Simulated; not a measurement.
# Si2Ni: a test of stability by relaxation, part 2 of 4

This session takes Si2Ni and sets out to break the symmetry and see whether a relaxation comes back.

DFT PBEsol, scalar-relativistic, plane waves, PAW.

## (5) Relaxing from there

The COD entry's cell or inner coordinates are ideal or old and differ from later refinements, so a difference from it is no clean test against experiment.

input.yaml, as its differences from that of step 4:

```diff
@@ -24 +24,6 @@
   eigenvalues: true
+relax:
+  adjacent_minimum: "off"
+  f_tol: 0.01
+  max_steps: 80
+  cell: { stress_tol: 0.1 }
```

On the command line:

```
$ dft run input.yaml --threads 2 --pin off --max-ram 5120MiB --backend cpu --events-out ev --progress --plain --runs-dir out
```

Standard output:

```text
Warning: RAYON_NUM_THREADS=2 ignored (pool sized by the plan → 2); use --threads N
Engine: dft, x86_64-unknown-linux-gnu
Pseudopotentials: kind: paw
Pseudopotential: Si, paw, valence charge 4, recommended cutoff 420 eV (normal), Si.paw
Pseudopotential: Ni, paw, valence charge 18, recommended cutoff 420 eV (normal), Ni.paw
Functional definition: PBEsol
  exchange = pbesol_x
  correlation = pbesol_c
Crystal: 6 atoms, lattice volume = 78.357 Å³
Basis set: ecut = 420 eV, 1527 PW (Γ), exchange–correlation on 54×54×90 points (8 copies of the dense FFT grid, shifted against one another)
Bands: 32, of which v1, the nominal top of the filled ones, is band 26 counted from 1 (25 counted from 0)
Symmetry: 2 space group operations
Space group: P1 (ITA 1), of the structure as read, at distance tolerance 4.3e-5 Å
k-points: 724 of 1440 (time reversal used)
Non-local potential: Si, projectors of the file, l = 0: 2, l = 1: 2, l = 2: 2
Non-local potential: Ni, projectors of the file, l = 0: 3, l = 1: 2, l = 2: 3, l = 3: 1
PAW form: soft (Blöchl's): semilocal exchange-correlation on the pseudo side does not see the compensation charge
PAW frozen core: Si, regenerated for the run's functional, and the local potential with it (the file was generated under x = pbe(κ = 0.804, μ = 0.2195149727645171), c = pbe(β = 0.06672455060314922))
PAW frozen core: Ni, regenerated for the run's functional, and the local potential with it (the file was generated under x = pbe(κ = 0.804, μ = 0.2195149727645171), c = pbe(β = 0.06672455060314922))
PAW one-centre angular grid: Si, 110 points (default); XC on 64 Gauss nodes
PAW one-centre angular grid: Ni, 590 points (default); XC on 64 Gauss nodes
Initial density: superposition of atomic densities (neutral atoms: chi_scale 0, normalization atom), corrected by the library's trained network
Initial wavefunctions: pseudopotential atomic-orbital guess
Functional: x = pbesol(κ = 0.804, μ = 0.12345679012345678), c = pbesol(β = 0.046)
SCF iter   1: F=—  HF=-14098.245773 eV  |F-HF|=—  |Δ(HF+E_count)|=         —  Δρ=2.08e-2  dr2=2.03e-1  ethr=1.77e-3  ⟨swp⟩=5.8  Hψ=100932  notcnv=0
preconditioner: auto → Kerker (q_TF=auto, 2.548 Å⁻¹)  [metal: Δε(μ)=0.002 eV  Ē_g=7.480 eV  σ=0.150 eV  W_gap=0.01  n_scr=28 (ndim 8)  ℏωp=25.2 eV  f_vac=0.000  D(μ)=1.86/eV (n_scr^D=16)]
SCF iter   2: F=—  HF=-14098.221685 eV  |F-HF|=—  |Δ(HF+E_count)|=   2.41e-2  Δρ=4.30e-3  dr2=9.80e-3  ethr=3.90e-4  ⟨swp⟩=2.3  Hψ=34876  notcnv=0  defer=687
SCF iter   3: F=—  HF=-14098.220600 eV  |F-HF|=—  |Δ(HF+E_count)|=   1.09e-3  Δρ=1.17e-3  dr2=8.52e-4  ethr=1.88e-5  ⟨swp⟩=1.0  Hψ=22750  notcnv=0  defer=687
SCF iter   4: F=—  HF=-14098.220475 eV  |F-HF|=—  |Δ(HF+E_count)|=   1.25e-4  Δρ=2.07e-4  dr2=1.70e-5  ethr=1.64e-6  ⟨swp⟩=2.0  Hψ=31206  notcnv=0  defer=687
SCF iter   5: F=—  HF=-14098.220491 eV  |F-HF|=—  |Δ(HF+E_count)|=   1.68e-5  Δρ=5.94e-5  dr2=2.29e-6  ethr=3.26e-8  ⟨swp⟩=2.1  Hψ=40941  notcnv=0  defer=687
SCF iter   6: F=—  HF=-14098.220492 eV  |F-HF|=—  |Δ(HF+E_count)|=   6.12e-7  Δρ=2.17e-5  dr2=3.32e-7  ethr=4.41e-9  ⟨swp⟩=2.1  Hψ=32723  notcnv=0  defer=687
SCF iter   7: F=-14098.220492 eV  HF=-14098.220492 eV  |F-HF|=7.95e-9  |Δ(HF+E_count)|=   6.44e-8  Δρ=4.94e-6  dr2=2.48e-8  ethr=1.92e-10  ⟨swp⟩=7.9  Hψ=100489  notcnv=0
SCF 1 converged in 7 iterations: F = -14098.220492 eV  dr2 = 2.48e-8
relax step   1: F+E_penalty+E_count = -14098.22049210 eV  Δ(F+E_penalty+E_count) = +0.000e0 eV  max|allowed force component| = 1.743e0 eV/Å  Δτ_max = 0.0000 Å  P = +2.709 GPa  Ω = 78.357 Å³  (7 SCF iters, dr2 threshold 1.00e-7 eV, accepted)
Crystal: 6 atoms, lattice volume = 78.484 Å³
Initial density: handed on by an earlier stage of this run
Initial wavefunctions: those handed on with the density
iter 1 solved again at ethr=4.76e-5 eV; its pass at ethr=3.10e-3 eV (dr2=2.47e-2 eV) is discarded
SCF iter   1: F=—  HF=-14098.441988 eV  |F-HF|=—  |Δ(HF+E_count)|=         —  Δρ=5.19e-3  dr2=2.52e-2  ethr=4.76e-5  ⟨swp⟩=1.4  Hψ=110937  notcnv=0
preconditioner: auto → Kerker (q_TF=auto, 2.547 Å⁻¹)  [metal: Δε(μ)=0.003 eV  Ē_g=7.494 eV  σ=0.150 eV  W_gap=0.01  n_scr=28 (ndim 8)  ℏωp=25.1 eV  f_vac=0.000  D(μ)=1.83/eV (n_scr^D=16)]
SCF iter   2: F=—  HF=-14098.436205 eV  |F-HF|=—  |Δ(HF+E_count)|=   5.78e-3  Δρ=3.11e-3  dr2=1.03e-2  ethr=4.76e-5  ⟨swp⟩=1.0  Hψ=23168  notcnv=0
SCF iter   3: F=—  HF=-14098.432282 eV  |F-HF|=—  |Δ(HF+E_count)|=   3.92e-3  Δρ=3.42e-4  dr2=5.65e-5  ethr=1.98e-5  ⟨swp⟩=2.0  Hψ=36114  notcnv=0
SCF iter   4: F=—  HF=-14098.432286 eV  |F-HF|=—  |Δ(HF+E_count)|=   3.59e-6  Δρ=1.08e-4  dr2=9.14e-6  ethr=1.09e-7  ⟨swp⟩=2.1  Hψ=39684  notcnv=0
SCF iter   5: F=—  HF=-14098.432284 eV  |F-HF|=—  |Δ(HF+E_count)|=   1.97e-6  Δρ=3.90e-5  dr2=8.62e-7  ethr=1.76e-8  ⟨swp⟩=2.3  Hψ=37570  notcnv=0
SCF iter   6: F=-14098.432284 eV  HF=-14098.432284 eV  |F-HF|=2.46e-7  |Δ(HF+E_count)|=   2.86e-8  Δρ=2.26e-5  dr2=2.66e-7  ethr=1.15e-9  ⟨swp⟩=6.3  Hψ=105343  notcnv=0
SCF 2 converged in 6 iterations: F = -14098.432284 eV  dr2 = 2.66e-7
relax step   2: F+E_penalty+E_count = -14098.43228366 eV  Δ(F+E_penalty+E_count) = -2.118e-1 eV  max|allowed force component| = 1.202e0 eV/Å  Δτ_max = 0.0383 Å  P = +1.036 GPa  Ω = 78.484 Å³  energy of the carried Pulay correction = -4.349e-5 eV  (6 SCF iters, dr2 threshold 6.00e-7 eV, accepted)
Crystal: 6 atoms, lattice volume = 78.058 Å³
Basis set: ecut = 420 eV, 1525 PW (Γ), exchange–correlation on 54×54×90 points (8 copies of the dense FFT grid, shifted against one another)
iter 1 solved again at ethr=2.81e-4 eV; its pass at ethr=3.10e-3 eV (dr2=1.46e-1 eV) is discarded
SCF iter   1: F=—  HF=-14098.695019 eV  |F-HF|=—  |Δ(HF+E_count)|=         —  Δρ=1.25e-2  dr2=1.47e-1  ethr=2.81e-4  ⟨swp⟩=1.0  Hψ=125242  notcnv=0
preconditioner: auto → Kerker (q_TF=auto, 2.550 Å⁻¹)  [metal: Δε(μ)=0.005 eV  Ē_g=7.530 eV  σ=0.150 eV  W_gap=0.02  n_scr=28 (ndim 8)  ℏωp=25.2 eV  f_vac=0.000  D(μ)=1.78/eV (n_scr^D=16)]
SCF iter   2: F=—  HF=-14098.661639 eV  |F-HF|=—  |Δ(HF+E_count)|=   3.34e-2  Δρ=7.49e-3  dr2=6.00e-2  ethr=2.81e-4  ⟨swp⟩=1.0  Hψ=23168  notcnv=0
SCF iter   3: F=—  HF=-14098.638750 eV  |F-HF|=—  |Δ(HF+E_count)|=   2.29e-2  Δρ=8.71e-4  dr2=3.54e-4  ethr=1.15e-4  ⟨swp⟩=2.1  Hψ=36359  notcnv=0
SCF iter   4: F=—  HF=-14098.638780 eV  |F-HF|=—  |Δ(HF+E_count)|=   2.94e-5  Δρ=4.32e-4  dr2=1.15e-4  ethr=6.80e-7  ⟨swp⟩=2.0  Hψ=41899  notcnv=0
SCF iter   5: F=—  HF=-14098.638765 eV  |F-HF|=—  |Δ(HF+E_count)|=   1.44e-5  Δρ=2.05e-4  dr2=2.22e-5  ethr=2.21e-7  ⟨swp⟩=2.2  Hψ=34715  notcnv=0
SCF iter   6: F=—  HF=-14098.638763 eV  |F-HF|=—  |Δ(HF+E_count)|=   2.49e-6  Δρ=3.57e-5  dr2=9.33e-7  ethr=4.28e-8  ⟨swp⟩=2.7  Hψ=37103  notcnv=0
SCF iter   7: F=-14098.638763 eV  HF=-14098.638763 eV  |F-HF|=1.80e-9  |Δ(HF+E_count)|=   1.24e-7  Δρ=9.07e-6  dr2=4.47e-8  ethr=1.15e-9  ⟨swp⟩=5.8  Hψ=103033  notcnv=0
SCF 3 converged in 7 iterations: F = -14098.638763 eV  dr2 = 4.47e-8
relax step   3: F+E_penalty+E_count = -14098.63876306 eV  Δ(F+E_penalty+E_count) = -2.065e-1 eV  max|allowed force component| = 9.549e-3 eV/Å  Δτ_max = 0.0944 Å  P = +0.473 GPa  Ω = 78.058 Å³  energy of the carried Pulay correction = +1.027e-4 eV  (7 SCF iters, dr2 threshold 6.00e-7 eV, accepted)
Crystal: 6 atoms, lattice volume = 78.285 Å³
iter 1 solved again at ethr=7.78e-7 eV; its pass at ethr=3.10e-3 eV (dr2=4.04e-4 eV) is discarded
SCF iter   1: F=—  HF=-14098.638160 eV  |F-HF|=—  |Δ(HF+E_count)|=         —  Δρ=8.34e-4  dr2=3.86e-4  ethr=7.78e-7  ⟨swp⟩=2.1  Hψ=117321  notcnv=0
preconditioner: auto → Kerker (q_TF=auto, 2.548 Å⁻¹)  [metal: Δε(μ)=0.003 eV  Ē_g=7.505 eV  σ=0.150 eV  W_gap=0.01  n_scr=28 (ndim 8)  ℏωp=25.2 eV  f_vac=0.000  D(μ)=1.80/eV (n_scr^D=16)]
SCF iter   2: F=—  HF=-14098.638096 eV  |F-HF|=—  |Δ(HF+E_count)|=   6.37e-5  Δρ=4.03e-4  dr2=1.18e-4  ethr=7.43e-7  ⟨swp⟩=1.0  Hψ=23171  notcnv=0
SCF iter   3: F=—  HF=-14098.638064 eV  |F-HF|=—  |Δ(HF+E_count)|=   3.21e-5  Δρ=1.84e-4  dr2=1.83e-5  ethr=2.26e-7  ⟨swp⟩=2.3  Hψ=34406  notcnv=0
SCF iter   4: F=—  HF=-14098.638060 eV  |F-HF|=—  |Δ(HF+E_count)|=   4.30e-6  Δρ=4.58e-5  dr2=1.72e-6  ethr=3.51e-8  ⟨swp⟩=2.2  Hψ=34963  notcnv=0
iter 5 did not close the SCF: its close was put off for the readings that it lacked (scf_convergence_deferred on its scf_iter line)
SCF iter   5: F=-14098.638060 eV  HF=-14098.638060 eV  |F-HF|=6.83e-8  |Δ(HF+E_count)|=   6.07e-8  Δρ=1.31e-5  dr2=1.67e-7  ethr=3.32e-9  ⟨swp⟩=1.2  Hψ=25802  notcnv=0
SCF iter   6: F=-14098.638060 eV  HF=-14098.638060 eV  |F-HF|=1.84e-9  |Δ(HF+E_count)|=   1.31e-8  Δρ=4.82e-6  dr2=2.06e-8  ethr=3.21e-10  ⟨swp⟩=2.5  Hψ=81764  notcnv=0
SCF 4 converged in 6 iterations: F = -14098.638060 eV  dr2 = 2.06e-8
relax step   4: F+E_penalty+E_count = -14098.63805966 eV  Δ(F+E_penalty+E_count) = +7.034e-4 eV  max|allowed force component| = 5.887e-2 eV/Å  Δτ_max = 0.0079 Å  P = +0.011 GPa  Ω = 78.285 Å³  energy of the carried Pulay correction = +2.459e-5 eV  (6 SCF iters, dr2 threshold 6.00e-7 eV, rejected (line search))
Crystal: 6 atoms, lattice volume = 78.205 Å³
iter 1 solved again at ethr=4.47e-7 eV; its pass at ethr=3.10e-3 eV (dr2=2.32e-4 eV) is discarded
SCF iter   1: F=—  HF=-14098.639160 eV  |F-HF|=—  |Δ(HF+E_count)|=         —  Δρ=6.48e-4  dr2=2.62e-4  ethr=4.47e-7  ⟨swp⟩=2.3  Hψ=116796  notcnv=0
preconditioner: auto → Kerker (q_TF=auto, 2.549 Å⁻¹)  [metal: Δε(μ)=0.004 eV  Ē_g=7.511 eV  σ=0.150 eV  W_gap=0.02  n_scr=28 (ndim 8)  ℏωp=25.2 eV  f_vac=0.000  D(μ)=1.79/eV (n_scr^D=16)]
SCF iter   2: F=—  HF=-14098.639111 eV  |F-HF|=—  |Δ(HF+E_count)|=   4.93e-5  Δρ=3.59e-4  dr2=9.69e-5  ethr=4.47e-7  ⟨swp⟩=1.0  Hψ=23178  notcnv=0
SCF iter   3: F=—  HF=-14098.639084 eV  |F-HF|=—  |Δ(HF+E_count)|=   2.73e-5  Δρ=1.05e-4  dr2=5.74e-6  ethr=1.86e-7  ⟨swp⟩=2.0  Hψ=34561  notcnv=0
SCF iter   4: F=—  HF=-14098.639082 eV  |F-HF|=—  |Δ(HF+E_count)|=   2.22e-6  Δρ=2.31e-5  dr2=3.53e-7  ethr=1.10e-8  ⟨swp⟩=2.3  Hψ=35713  notcnv=0
SCF iter   5: F=—  HF=-14098.639080 eV  |F-HF|=—  |Δ(HF+E_count)|=   1.11e-6  Δρ=7.18e-6  dr2=3.97e-8  ethr=6.78e-10  ⟨swp⟩=2.3  Hψ=34450  notcnv=0
SCF iter   6: F=—  HF=-14098.639080 eV  |F-HF|=—  |Δ(HF+E_count)|=   1.87e-9  Δρ=1.83e-6  dr2=3.58e-9  ethr=7.64e-11  ⟨swp⟩=2.2  Hψ=35193  notcnv=0
SCF iter   7: F=-14098.639080 eV  HF=-14098.639080 eV  |F-HF|=4.18e-11  |Δ(HF+E_count)|=  6.46e-10  Δρ=4.37e-7  dr2=1.77e-10  ethr=1.00e-12  ⟨swp⟩=3.5  Hψ=94745  notcnv=0
SCF 5 converged in 7 iterations: F = -14098.639080 eV  dr2 = 1.77e-10
relax step   5: F+E_penalty+E_count = -14098.63908046 eV  Δ(F+E_penalty+E_count) = -3.174e-4 eV  max|allowed force component| = 6.974e-3 eV/Å  Δτ_max = 0.0007 Å  P = +0.170 GPa  Ω = 78.205 Å³  energy of the carried Pulay correction = +5.225e-5 eV  (7 SCF iters, accepted)
Crystal: 6 atoms, lattice volume = 78.289 Å³
iter 1 solved again at ethr=7.73e-8 eV; its pass at ethr=3.10e-3 eV (dr2=4.02e-5 eV) is discarded
SCF iter   1: F=—  HF=-14098.639164 eV  |F-HF|=—  |Δ(HF+E_count)|=         —  Δρ=3.27e-4  dr2=3.81e-5  ethr=7.73e-8  ⟨swp⟩=2.9  Hψ=124165  notcnv=0
preconditioner: auto → Kerker (q_TF=auto, 2.548 Å⁻¹)  [metal: Δε(μ)=0.003 eV  Ē_g=7.504 eV  σ=0.150 eV  W_gap=0.01  n_scr=28 (ndim 8)  ℏωp=25.2 eV  f_vac=0.000  D(μ)=1.80/eV (n_scr^D=16)]
SCF iter   2: F=—  HF=-14098.639162 eV  |F-HF|=—  |Δ(HF+E_count)|=   2.80e-6  Δρ=1.60e-4  dr2=1.01e-5  ethr=7.33e-8  ⟨swp⟩=1.0  Hψ=23169  notcnv=0
SCF iter   3: F=—  HF=-14098.639160 eV  |F-HF|=—  |Δ(HF+E_count)|=   1.84e-6  Δρ=5.80e-5  dr2=1.62e-6  ethr=1.94e-8  ⟨swp⟩=1.7  Hψ=30291  notcnv=0
SCF iter   4: F=—  HF=-14098.639159 eV  |F-HF|=—  |Δ(HF+E_count)|=   2.79e-7  Δρ=1.74e-5  dr2=2.50e-7  ethr=3.12e-9  ⟨swp⟩=2.2  Hψ=34156  notcnv=0
iter 5 did not close the SCF: its close was put off for the readings that it lacked (scf_convergence_deferred on its scf_iter line)
SCF iter   5: F=-14098.639159 eV  HF=-14098.639159 eV  |F-HF|=9.14e-9  |Δ(HF+E_count)|=   8.52e-9  Δρ=4.73e-6  dr2=2.20e-8  ethr=4.80e-10  ⟨swp⟩=1.0  Hψ=23224  notcnv=0
SCF iter   6: F=-14098.639159 eV  HF=-14098.639159 eV  |F-HF|=6.55e-10  |Δ(HF+E_count)|=   1.71e-9  Δρ=1.90e-6  dr2=2.69e-9  ethr=4.24e-11  ⟨swp⟩=2.1  Hψ=74745  notcnv=0
SCF 6 converged in 6 iterations: F = -14098.639159 eV  dr2 = 2.69e-9
relax step   6: F+E_penalty+E_count = -14098.63915945 eV  Δ(F+E_penalty+E_count) = -7.900e-5 eV  max|allowed force component| = 4.054e-3 eV/Å  Δτ_max = 0.0027 Å  P = -0.004 GPa  Ω = 78.289 Å³  energy of the carried Pulay correction = +2.320e-5 eV  (6 SCF iters, dr2 threshold 1.74e-7 eV, accepted)
Initial wavefunctions: pseudopotential atomic-orbital guess (no wavefunctions were taken with the density)
iter 1 solved again at ethr=1.50e-6 eV; its pass at ethr=3.10e-3 eV (dr2=7.79e-4 eV) is discarded
SCF iter   1: F=—  HF=-14098.639142 eV  |F-HF|=—  |Δ(HF+E_count)|=         —  Δρ=1.88e-6  dr2=1.63e-9  ethr=1.50e-6  ⟨swp⟩=3.0  Hψ=153523  notcnv=0
eigensolver tolerance schedule: the retry pair's looser diagonalisation over-reported the residual by 478859.35 of it (diagonalisation noise at an unbounded share of the residual, at the tolerance the schedule requests for it); recorded, not acted on — ethr = c·dr2/N_el stays at c = 1.0e-1
preconditioner: auto → Kerker (q_TF=auto, 2.548 Å⁻¹)  [metal: Δε(μ)=0.003 eV  Ē_g=7.503 eV  σ=0.150 eV  W_gap=0.01  n_scr=28 (ndim 8)  ℏωp=25.2 eV  f_vac=0.000  D(μ)=1.80/eV (n_scr^D=16)]
SCF iter   2: F=—  HF=-14098.639138 eV  |F-HF|=—  |Δ(HF+E_count)|=   3.12e-6  Δρ=2.04e-6  dr2=2.29e-9  ethr=3.13e-12  ⟨swp⟩=4.0  Hψ=73246  notcnv=0
SCF iter   3: F=—  HF=-14098.639138 eV  |F-HF|=—  |Δ(HF+E_count)|=  3.27e-11  Δρ=9.83e-7  dr2=8.53e-10  ethr=3.13e-12  ⟨swp⟩=1.1  Hψ=24098  notcnv=0
SCF iter   4: F=—  HF=-14098.639138 eV  |F-HF|=—  |Δ(HF+E_count)|=  2.46e-10  Δρ=5.80e-7  dr2=2.57e-10  ethr=1.64e-12  ⟨swp⟩=2.4  Hψ=35040  notcnv=0
iter 5 did not close the SCF: its close was put off for the readings that it lacked (scf_convergence_deferred on its scf_iter line)
SCF iter   5: F=-14098.639138 eV  HF=-14098.639138 eV  |F-HF|=2.73e-11  |Δ(HF+E_count)|=  7.28e-12  Δρ=1.79e-7  dr2=1.85e-11  ethr=1.00e-12  ⟨swp⟩=1.0  Hψ=23168  notcnv=0
SCF iter   6: F=-14098.639138 eV  HF=-14098.639138 eV  |F-HF|=1.82e-12  |Δ(HF+E_count)|=    0.00e0  Δρ=1.12e-7  dr2=5.46e-12  ethr=1.00e-12  ⟨swp⟩=2.1  Hψ=69138  notcnv=0
SCF 7 converged in 6 iterations: F = -14098.639138 eV  dr2 = 5.46e-12
relax step   7: F+E_penalty+E_count = -14098.63913840 eV  Δ(F+E_penalty+E_count) = +2.105e-5 eV  max|allowed force component| = 4.056e-3 eV/Å  Δτ_max = 0.0000 Å  P = -0.007 GPa  Ω = 78.289 Å³  stress off target by 2.27e-2 GPa  SCF on the basis re-selected at this cell (its energy is not comparable with the rows above)  (6 SCF iters)
basis re-selected at this cell: Δ(F+E_penalty+E_count) = +2.105e-5 eV, ΔP = -0.003 GPa vs the last step (what re-selecting the basis moved, of the pressure what is left beyond the Pulay correction that the steps carried, after the strain that the cell walked since its last selection, with what the two solves' SCF thresholds leave and, on support functions, any second-order correction that the steps lacked; it is no measure of the basis error at this ecutwfc). This SCF's stress stands 2.27e-2 GPa from its target on what of the cell is left free (relax.cell.stress_tol is 1.00e-1 GPa) and its largest allowed force component is 4.06e-3 eV/Å (relax.f_tol is 1.00e-2 eV/Å): within both
SCF converged after 6 iterations
Free energy (F): -14098.639138 eV
Harris-Foulkes:  -14098.639138 eV  (|F-HF|=1.82e-12)
Internal energy: -14098.618919 eV  (E = F + TS)
E sigma→0 (E₀):  -14098.629029 eV
Entropy (-TS):   -0.020219 eV (-3.370 meV/atom)
Fermi energy:    13.350848 eV
--- Per-component energies (eV) ---
  E_band       = -684.952071
  E_kinetic    = 743.205585
  E_local      = -9788.496486  (includes V_loc(G=0)·N_el)
  E_nonlocal   = 1361.222150
  E_hartree    = 4230.497326
  E_xc         = -397.091877
  E_vxc        = -418.595062  (∫ρ·V_xc dr)
  E_paw        = -5177.639315  (= ΣΔE_a)
  E_vpaw       = -1043.284064  (= ΣTr[D̂ρ^β])
  E_aug_tail   = 0.000888  (compensation charges beyond the density's cutoff)
  E_ewald      = -5070.838011
  E_core_change = 0.520820  (= ΣΔE_core)
  E_smearing   = -0.020219  (= −TS)
  E_closure    = 0.000000  (closes the sum)
  Σ components = -14098.639138   (vs F -14098.639138, Δ=0.00e0)
--- Forces (eV/Å), atoms counted from 1 ---
  atom   1  Si    -0.00403036     0.00334538     0.00106983
  atom   2  Si    -0.00403036     0.00334538     0.00106983
  atom   3  Si     0.00405551    -0.00336909    -0.00103343
  atom   4  Si     0.00405551    -0.00336909    -0.00103343
  atom   5  Ni    -0.00002513     0.00002367    -0.00003642
  atom   6  Ni    -0.00002513     0.00002367    -0.00003642
  max |Σ_I F_I| component: 6.02e-8 eV/Å
--- Stress (GPa, compression-positive) ---
       -0.018997      -0.001500      -0.010231
       -0.001500      -0.010761       0.010421
       -0.010231       0.010421       0.008994
  P = ⅓ Tr σ = -0.0069 GPa (-0.069 kbar)
--- Band table (eV; the first three rows and the last of 724) ---
  k-point 0: bands = ["-91.0240", "-91.0240", "-51.5701", "-51.5698", "-51.5697", "-51.5691", "-51.5691", "-51.5687", "-0.6170", "2.6402", "3.2557", "8.0525", "8.0553", "8.0596", "8.4735", "8.4749", "9.5548", "9.7726", "9.7736", "9.9592", "9.9607", "11.8504", "11.8629", "13.1224", "15.0738", "15.0754", "15.0801", "15.0874", "15.1563", "15.1625", "15.5394", "15.5516"]
  k-point 1: bands = ["-91.0240", "-91.0240", "-51.5701", "-51.5698", "-51.5697", "-51.5691", "-51.5691", "-51.5687", "-0.5796", "2.2421", "3.6934", "7.9840", "8.0648", "8.0675", "8.4682", "8.4695", "9.6015", "9.7650", "9.7661", "9.9269", "9.9286", "11.9276", "11.9399", "13.0901", "14.4518", "14.7991", "14.8054", "15.0518", "15.1803", "15.1865", "15.8285", "15.8385"]
  k-point 2: bands = ["-91.0240", "-91.0240", "-51.5700", "-51.5698", "-51.5696", "-51.5691", "-51.5691", "-51.5688", "-0.4674", "1.6872", "4.3633", "7.7642", "8.1000", "8.1025", "8.4505", "8.4514", "9.7440", "9.7446", "9.7457", "9.8508", "9.8526", "12.1381", "12.1499", "12.7972", "13.9890", "14.3917", "14.3993", "14.9817", "15.2539", "15.2600", "16.1099", "16.2136"]
  k-point 723: bands = ["-91.0240", "-91.0240", "-51.5704", "-51.5704", "-51.5696", "-51.5696", "-51.5691", "-51.5691", "2.6255", "2.6255", "4.6836", "4.6836", "7.2916", "7.2916", "8.4710", "8.4710", "8.5756", "8.5756", "9.7436", "9.7436", "9.8971", "9.8971", "10.7693", "10.7693", "10.8107", "10.8107", "13.6248", "13.6248", "17.1367", "17.1367", "17.4480", "17.4480"]
--- Relaxed structure (6 steps of the walk, 5 accepted, 1 SCFs on fresh bases) ---
  F+E_penalty+E_count = -14098.63913840 eV   max|allowed force component| = 4.056e-3 eV/Å   (the final SCF, on the basis selected at the relaxed cell)
  cell:  # Å, volume = 78.2893 Å³
    - [-0.000550534305859407, -2.6954660184588266, -2.694660870334362]
    - [-2.6967833844335694, 0.0004665082313773365, -2.695677912871599]
    - [2.6917963528710884, 2.693530114508056, -5.386835302412094]
  atoms:
    - { symbol: Si, position: [0.1253149221368126, 0.12488890451161494, 0.6247466057634076] }
    - { symbol: Si, position: [0.6253149221368124, 0.6248889045116148, 0.12474660576340757] }
    - { symbol: Si, position: [0.3746847124908737, 0.3751119217493542, 0.8752536075276911] }
    - { symbol: Si, position: [0.8746847124908734, 0.8751119217493541, 0.3752536075276912] }
    - { symbol: Ni, position: [0.5000003653723137, 0.4999991738390311, 0.4999997868089013] }
    - { symbol: Ni, position: [3.653723137375664e-7, 0.9999991738390311, -2.1319109883011222e-7] }
```

Run time: 5 min. Hardware: 2 threads of Intel Xeon 6975P-C (Granite Rapids), shared host; peak memory 1.6 GiB.

The steps of the relaxation:

```
step  E - E(step 1) (eV/cell)  largest force component (eV/Å)  pressure (GPa)  volume (Å³)
   1                   0.0000                          1.7427            2.71        78.36
   2                  -0.2118                          1.2021            1.04        78.48
   3                  -0.4183                          0.0095            0.47        78.06
   4                  -0.4176                          0.0589            0.01        78.29
   5                  -0.4186                          0.0070            0.17        78.20
   6                  -0.4187                          0.0041            0.00        78.29
   7                  -0.4186                          0.0041           -0.01        78.29
```

Step 1 is the start. Step 7 repeats the geometry before it on a plane-wave basis chosen anew for that cell, so its energy need not be comparable with the rows above. Step 4 was tried and not accepted.

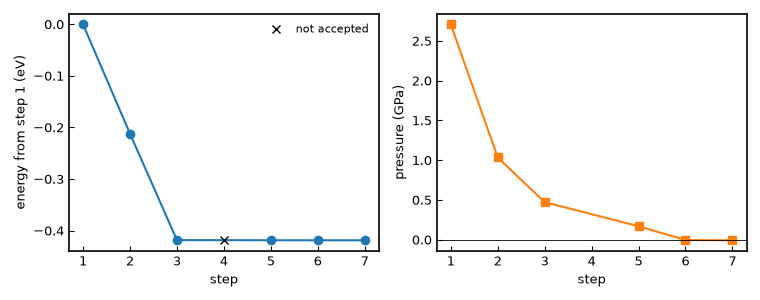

Energy and pressure along the relaxation.

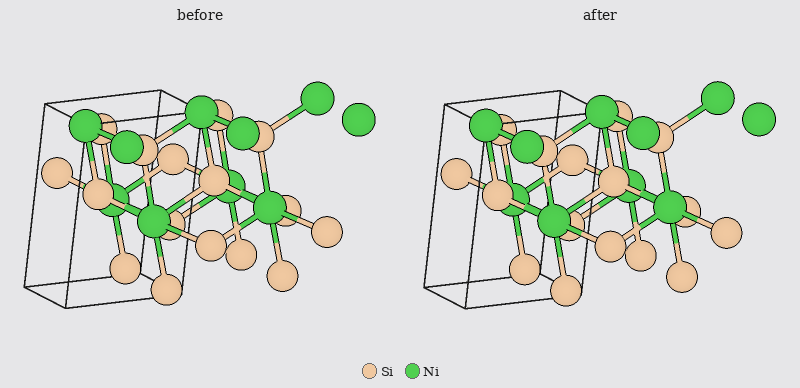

Before and after, at one scale.

|  | before | after | change |
| --- | --- | --- | --- |
| a (Å) | 3.812 | 3.811 | 0.0 % |
| b (Å) | 3.812 | 3.813 | 0.0 % |
| c (Å) | 6.603 | 6.597 | -0.1 % |
| β (°) | 73.22 | 73.23 | 0.0 % |
| γ (°) | 60.00 | 60.01 | 0.0 % |
| volume (Å³/atom) | 13.06 | 13.05 | -0.1 % |
| shortest distance (Å) | 2.148 | 2.334 | +8.6 % |
| space group (0.01 Å) | P1 | Fm-3m | changed |

(Continued in part 3 of 4.)
